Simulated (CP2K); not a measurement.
System: Al, space group P6_3/mmc (No. 194).

Starting cell:
```cif
data_structure
_symmetry_space_group_name_H-M 'P 1'
_symmetry_Int_Tables_number 1
_cell_length_a 2.8125
_cell_length_b 2.8125
_cell_length_c 4.8669
_cell_angle_alpha 90.000
_cell_angle_beta 90.000
_cell_angle_gamma 120.000
_cell_volume 33.34
loop_
_atom_site_label
_atom_site_type_symbol
_atom_site_fract_x
_atom_site_fract_y
_atom_site_fract_z
_atom_site_occupancy
Al1 Al 0.33333 0.66667 0.25000 1
Al2 Al 0.66667 0.33333 0.75000 1
```

How it was computed, with CP2K 2026.2: DFT in Gaussian orbitals with a plane-wave density, no spin polarisation; energies at scaled volumes of the given cell, shape and fractions fixed, counted from the fit's minimum, third-order Birch-Murnaghan fit. Level: PBE.

```
         setting                                                                                  value
          k mesh                                                                                11×11×6
     occupations                                                                            Fermi–Dirac
  smearing width                                                                                0.05 eV
      potentials                                                            GTH PBE with UZH TZVP basis
  density cutoff                                                                                6123 eV
program settings  ngrids 4, basis sets Al TZVP-MOLOPT-PBE-GTH-q3, cutoff ry 450 Ry, rel cutoff ry 60 Ry
```

Describe the result: the energy and pressure against volume. The volume takes the values 15.67, 16.00, 16.34, 16.67, 17.00, 17.34, 17.67 Å³/atom.

A third-order Birch–Murnaghan fit gives V0 = 16.65 Å³/atom, B0 = 76.5 GPa and B′ = 4.3. The energy is 15.32 meV/atom at volume 15.67 Å³/atom and 13.45 meV/atom at 17.67 Å³/atom; the lowest computed point is at volume 16.67 Å³/atom (0.00 meV/atom), in a single well. The pressure falls from 5.29 GPa at volume 15.67 Å³/atom to −4.00 GPa at 17.67 Å³/atom, and changes sign near 16.65 Å³/atom.

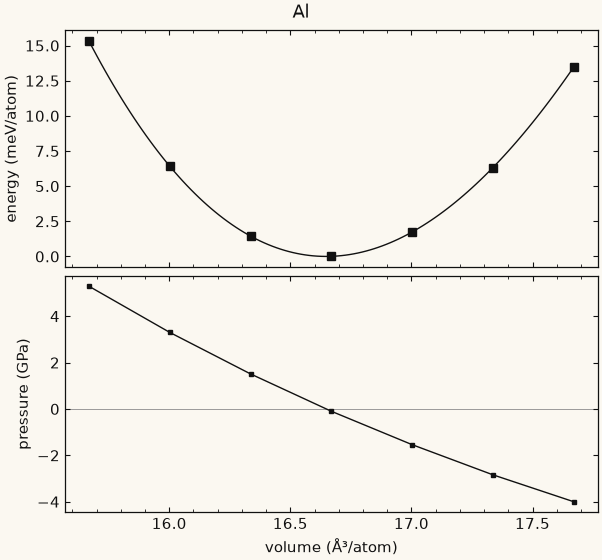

Keep in mind: shape and atomic fractions are frozen while scaling, which makes layered, chain and framework solids too stiff.

Timing: the PBE equation of state behind this (2 atoms in its input) took 9 min of wall time on one thread of Intel Xeon Platinum 8488C (Sapphire Rapids). The host was shared, so the time is rough.
